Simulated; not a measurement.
# MgO₂: single-point calculation

- system: MgO₂ (Pa-3, 12 atoms in the cell)
- method: DFT, PBEsol, plane waves, PAW, no spin polarisation

The structure derives from a Materials Project entry.

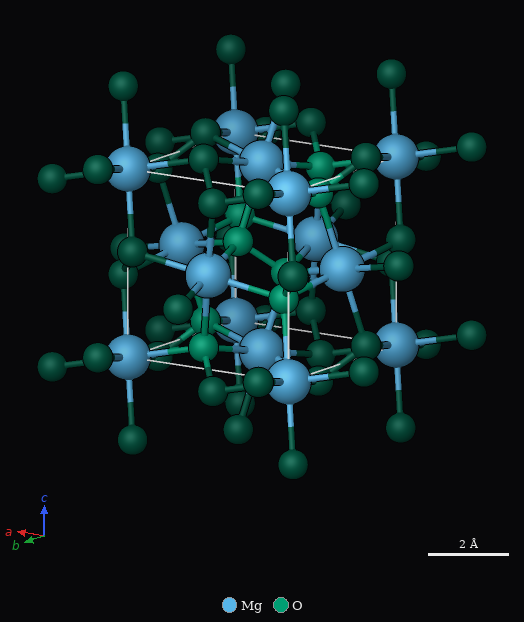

*The structure (ball-and-stick view of the cell of the calculation, seen at an oblique angle; neighbours outside the cell are drawn fainter).*

Near neighbours in the crystal (not all of them lie inside the picture): Mg has 6 O at 2.08 Å; O has 3 Mg at 2.08 Å and 1 O at 1.48 Å.

## Input file
```yaml
crystal:
  lattice:
    - [4.8408307549, 0.0, 0.0]
    - [0.0, 4.8408307549, 0.0]
    - [0.0, 0.0, 4.8408307549]
  atoms:
    - { symbol: Mg, position: [0.0, 0.5, 0.5] }
    - { symbol: Mg, position: [0.5, 0.5, 0.0] }
    - { symbol: Mg, position: [0.5, 0.0, 0.5] }
    - { symbol: Mg, position: [0.0, 0.0, 0.0] }
    - { symbol: O, position: [0.4116319357, 0.0883680643, 0.9116319357] }
    - { symbol: O, position: [0.0883680643, 0.9116319357, 0.4116319357] }
    - { symbol: O, position: [0.9116319357, 0.4116319357, 0.0883680643] }
    - { symbol: O, position: [0.5883680643, 0.5883680643, 0.5883680643] }
    - { symbol: O, position: [0.4116319357, 0.4116319357, 0.4116319357] }
    - { symbol: O, position: [0.0883680643, 0.5883680643, 0.9116319357] }
    - { symbol: O, position: [0.9116319357, 0.0883680643, 0.5883680643] }
    - { symbol: O, position: [0.5883680643, 0.9116319357, 0.0883680643] }
basis:
  ecutwfc: 420
kpoints:
  mp_grid: { grid: [6, 6, 6], shift: [0.5, 0.5, 0.5] }
hamiltonian:
  xc: pbesol
scf:
  occupations: { method: fixed }
output:
  forces: true
  eigenvalues: true
  stress: true
```

Run on 4 threads of Arm Neoverse V1, 24 GiB of memory available, shared host.

Run as:
```bash
dft run input.yaml --threads 4 --pin off --max-ram 12288MiB --backend cpu --events-out ev --progress --plain --runs-dir out
```

## Log
```
Engine: dft, aarch64-unknown-linux-gnu
Pseudopotentials: kind: paw
Pseudopotential: Mg, paw, valence charge 10, recommended cutoff 420 eV (normal), Mg.paw
Pseudopotential: O, paw, valence charge 6, recommended cutoff 420 eV (normal), O.paw
Functional definition: PBEsol
  exchange = pbesol_x
  correlation = pbesol_c
Crystal: 12 atoms, lattice volume = 113.438 Å³
Basis set: ecut = 420 eV, 2205 PW (Γ), exchange–correlation on 72×72×72 points (8 copies of the dense FFT grid, shifted against one another)
Bands: 56, of which v1, the nominal top of the filled ones, is band 44 counted from 1 (43 counted from 0)
Symmetry: 24 space group operations
Space group: Pa-3 (ITA 205), of the structure as read, at distance tolerance 4.8e-5 Å
k-points: 11 of 216
Non-local potential: Mg, projectors of the file, l = 0: 3, l = 1: 2, l = 2: 1
Non-local potential: O, projectors of the file, l = 0: 2, l = 1: 2, l = 2: 1
PAW form: soft (Blöchl's): semilocal exchange-correlation on the pseudo side does not see the compensation charge
PAW frozen core: Mg, regenerated for the run's functional, and the local potential with it (the file was generated under x = pbe(κ = 0.804, μ = 0.2195149727645171), c = pbe(β = 0.06672455060314922))
PAW frozen core: O, regenerated for the run's functional, and the local potential with it (the file was generated under x = pbe(κ = 0.804, μ = 0.2195149727645171), c = pbe(β = 0.06672455060314922))
PAW one-centre angular grid: Mg, 110 points (default); XC on 64 Gauss nodes
PAW one-centre angular grid: O, 110 points (default); XC on 64 Gauss nodes
Initial density: superposition of atomic densities (neutral atoms: chi_scale 0, normalization atom), corrected by the library's trained network
Initial wavefunctions: pseudopotential atomic-orbital guess
Functional: x = pbesol(κ = 0.804, μ = 0.12345679012345678), c = pbesol(β = 0.046)
SCF iter   1: F=—  HF=-12135.628842 eV  |F-HF|=—  |Δ(HF+E_count)|=         —  Δρ=1.85e-2  dr2=2.90e-1  ethr=1.77e-3  ⟨swp⟩=4.9  Hψ=2179  notcnv=0  defer=103
preconditioner: auto → Resta (q_TF=auto, 2.615 Å⁻¹)  ε∞=3.8  [insulator: Δε(μ)=3.959 eV  Ē_g=15.705 eV  n_scr=32 (ndim 8)  ℏωp=26.1 eV  f_vac=0.000  ε∞_Penn≈3.8]
SCF iter   2: F=—  HF=-12135.540930 eV  |F-HF|=—  |Δ(HF+E_count)|=   8.79e-2  Δρ=3.73e-3  dr2=1.23e-2  ethr=3.29e-4  ⟨swp⟩=2.0  Hψ=917  notcnv=0  defer=94
SCF iter   3: F=—  HF=-12135.540639 eV  |F-HF|=—  |Δ(HF+E_count)|=   2.91e-4  Δρ=1.67e-3  dr2=1.74e-3  ethr=1.39e-5  ⟨swp⟩=2.0  Hψ=802  notcnv=0  defer=52
automatic band count: iteration 3 solves 51 bands in place of 56: the levels show a gap, and the empty bands left out lie too high to hold charge; the band table lists the bands solved (type scf.n_extra_bands for more)
SCF iter   4: F=—  HF=-12135.541402 eV  |F-HF|=—  |Δ(HF+E_count)|=   7.63e-4  Δρ=2.11e-4  dr2=4.33e-5  ethr=1.98e-6  ⟨swp⟩=2.5  Hψ=851  notcnv=0  defer=52
SCF iter   5: F=—  HF=-12135.541444 eV  |F-HF|=—  |Δ(HF+E_count)|=   4.22e-5  Δρ=5.80e-5  dr2=2.31e-6  ethr=4.92e-8  ⟨swp⟩=3.0  Hψ=1014  notcnv=0  defer=31
SCF iter   6: F=-12135.541448 eV  HF=-12135.541448 eV  |F-HF|=4.77e-9  |Δ(HF+E_count)|=   3.76e-6  Δρ=8.82e-6  dr2=8.44e-8  ethr=1.14e-10  ⟨swp⟩=10.5  Hψ=2815  notcnv=0
SCF 1 converged in 6 iterations: F = -12135.541448 eV  dr2 = 8.44e-8
  greatest PAW one-centre occupation: 1.000 electrons in one spin orbital (limit 2), on the Mg atom at site 3 (counted from 0), in its partial waves of l = 0
```

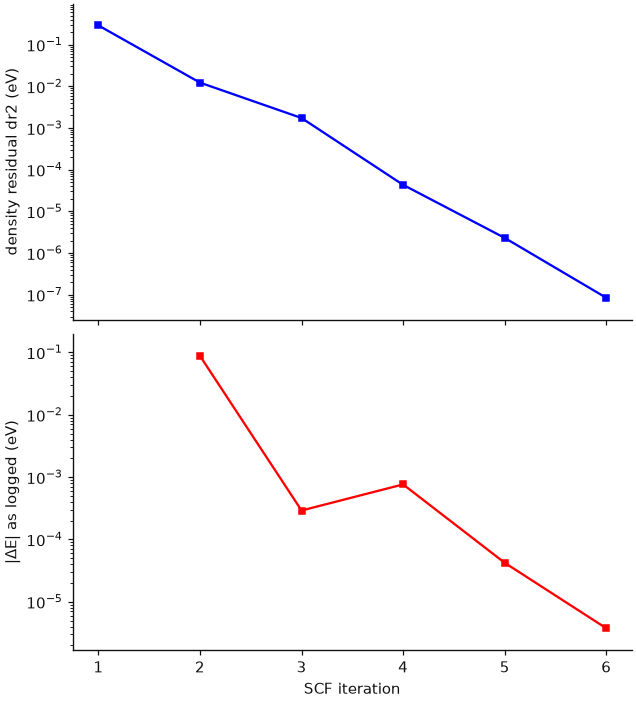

*Convergence of the self-consistent field: density residual dr2 and size of the energy change against the SCF iteration.*

The residual falls at every step.

```
SCF converged after 6 iterations
Free energy (F): -12135.541448 eV
Harris-Foulkes:  -12135.541448 eV  (|F-HF|=4.77e-9)
Internal energy: -12135.541448 eV  (E = F + TS)
E sigma→0 (E₀):  -12135.541448 eV
Fermi energy:    6.918873 eV
--- Per-component energies (eV) ---
  E_band       = -1320.995211
  E_kinetic    = 1706.127442
  E_local      = -8044.936914  (includes V_loc(G=0)·N_el)
  E_nonlocal   = 771.168045
  E_hartree    = 2765.775965
  E_xc         = -699.992195
  E_vxc        = -900.015597  (∫ρ·V_xc dr)
  E_paw        = -2338.964928  (= ΣΔE_a)
  E_vpaw       = -384.916645  (= ΣTr[D̂ρ^β])
  E_aug_tail   = 0.019755  (compensation charges beyond the density's cutoff)
  E_ewald      = -6295.256370
  E_core_change = 0.517752  (= ΣΔE_core)
  E_smearing   = -0.000000  (= −TS)
  E_closure    = 0.000000  (closes the sum)
  Σ components = -12135.541448   (vs F -12135.541448, Δ=0.00e0)
--- Forces (eV/Å), atoms counted from 1 ---
  atom   1  Mg     0.00000000    -0.00000000    -0.00000000
  atom   2  Mg     0.00000000    -0.00000000     0.00000000
  atom   3  Mg     0.00000000    -0.00000000     0.00000000
  atom   4  Mg     0.00000000    -0.00000000     0.00000000
  atom   5  O     -0.00004028     0.00004028    -0.00004028
  atom   6  O      0.00004028    -0.00004028    -0.00004028
  atom   7  O     -0.00004028    -0.00004028     0.00004028
  atom   8  O      0.00004028     0.00004028     0.00004028
  atom   9  O     -0.00004028    -0.00004028    -0.00004028
  atom  10  O      0.00004028     0.00004028    -0.00004028
  atom  11  O     -0.00004028     0.00004028     0.00004028
  atom  12  O      0.00004028    -0.00004028     0.00004028
  max |Σ_I F_I| component: 1.11e-17 eV/Å
--- Stress (GPa, compression-positive) ---
        0.002548       0.000000       0.000000
        0.000000       0.002548       0.000000
        0.000000       0.000000       0.002548
  P = ⅓ Tr σ = 0.0025 GPa (0.025 kbar)
--- Band table (eV; the first three rows and the last of 11) ---
  k-point 0: bands = ["-65.4191", "-65.4175", "-65.4175", "-65.4175", "-32.3849", "-32.3846", "-32.3846", "-32.3763", "-32.3729", "-32.3729", "-32.3725", "-32.3710", "-32.3710", "-32.3660", "-32.3645", "-32.3645", "-14.2668", "-13.5373", "-13.5370", "-13.5370", "-7.6704", "-7.6704", "-7.6605", "-7.2785", "0.7194", "1.0860", "1.1706", "1.1706", "1.8266", "1.8266", "1.9633", "2.5535", "2.5535", "3.4736", "3.5006", "3.5006", "5.1009", "5.1733", "5.1733", "6.4573", "6.4744", "6.4744", "6.9189", "6.9189", "11.3512", "11.5741", "11.5741", "11.6155", "13.5574", "17.4908", "17.4908"]
  k-point 1: bands = ["-65.4189", "-65.4177", "-65.4175", "-65.4175", "-32.3836", "-32.3830", "-32.3825", "-32.3764", "-32.3748", "-32.3732", "-32.3715", "-32.3715", "-32.3704", "-32.3692", "-32.3656", "-32.3652", "-14.1690", "-13.6340", "-13.5265", "-13.5260", "-7.6755", "-7.6638", "-7.6308", "-7.3503", "0.5230", "0.7631", "1.0268", "1.1679", "1.9090", "2.0577", "2.3488", "2.3851", "2.6947", "3.2599", "3.2984", "3.5004", "5.3774", "5.4985", "5.5437", "6.4115", "6.4377", "6.5876", "6.7414", "6.8972", "11.0596", "11.3850", "11.5129", "11.5667", "14.2037", "16.9605", "17.3646"]
  k-point 2: bands = ["-65.4185", "-65.4180", "-65.4175", "-65.4175", "-32.3813", "-32.3808", "-32.3788", "-32.3777", "-32.3773", "-32.3739", "-32.3729", "-32.3721", "-32.3695", "-32.3691", "-32.3673", "-32.3671", "-13.9992", "-13.8031", "-13.5154", "-13.5152", "-7.6732", "-7.6667", "-7.5615", "-7.4592", "0.4138", "0.4939", "0.9965", "1.0681", "2.0315", "2.1259", "2.3545", "2.6439", "2.8354", "3.0525", "3.1960", "3.3941", "5.8166", "5.9178", "5.9385", "6.2769", "6.3135", "6.3788", "6.7325", "6.8391", "10.9587", "11.1112", "11.4627", "11.4938", "15.0993", "16.0559", "17.2712"]
  k-point 10: bands = ["-65.4179", "-65.4178", "-65.4178", "-65.4178", "-32.3883", "-32.3881", "-32.3881", "-32.3873", "-32.3684", "-32.3680", "-32.3680", "-32.3679", "-32.3671", "-32.3671", "-32.3666", "-32.3666", "-13.7065", "-13.6502", "-13.6499", "-13.6499", "-7.7145", "-7.7145", "-7.7024", "-7.6889", "0.7924", "1.1036", "1.1528", "1.1528", "1.5612", "1.5612", "1.6497", "2.0041", "3.3903", "3.3903", "3.4944", "3.4944", "6.1306", "6.2348", "6.2683", "6.2683", "6.3582", "6.3582", "6.4298", "6.4298", "11.4077", "11.5141", "11.5141", "11.5391", "15.9108", "16.1732", "16.1732"]
```

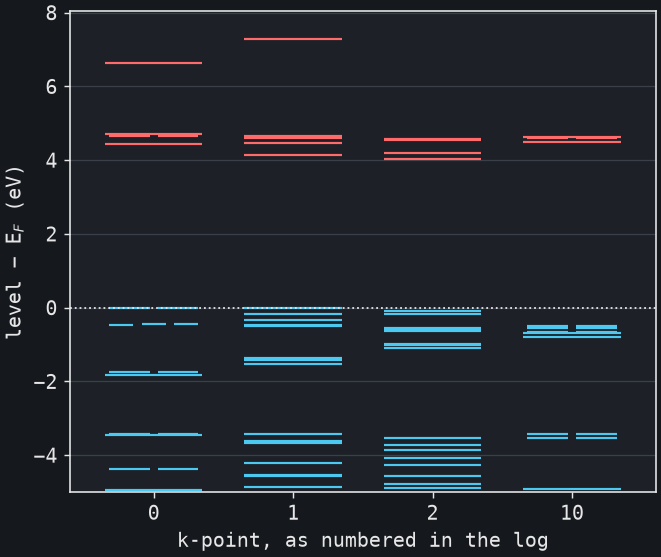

*Kohn–Sham levels near the Fermi level (dotted) at the few k-points that the log prints; levels within 0.02 eV of each other stand side by side.*

Among these points the highest filled and lowest empty levels are 4.04 eV apart; the gap on the full mesh, 4.00 eV, has an edge at a point that isn't printed.

## Key numbers

| quantity | value |
| --- | --- |
| outcome | converged |
| space group (tolerance 0.01 Å) | Pa-3 (205) |
| electrons treated | 88 |
| free energy | −12135.5414 eV |
| Fermi energy | 6.919 eV |
| gap on the k-point mesh | 4.00 eV |
| pressure | 0.00 GPa |
| largest force (length of the vector) | under 0.001 eV/Å |
| wall time | 1.2 s (CPU time 4.2 s) |
| peak memory | 0.43 GiB |

## Remarks

Settings chosen away from the usual ones: kpoints.mp_grid.shift set to [0.5, 0.5, 0.5].
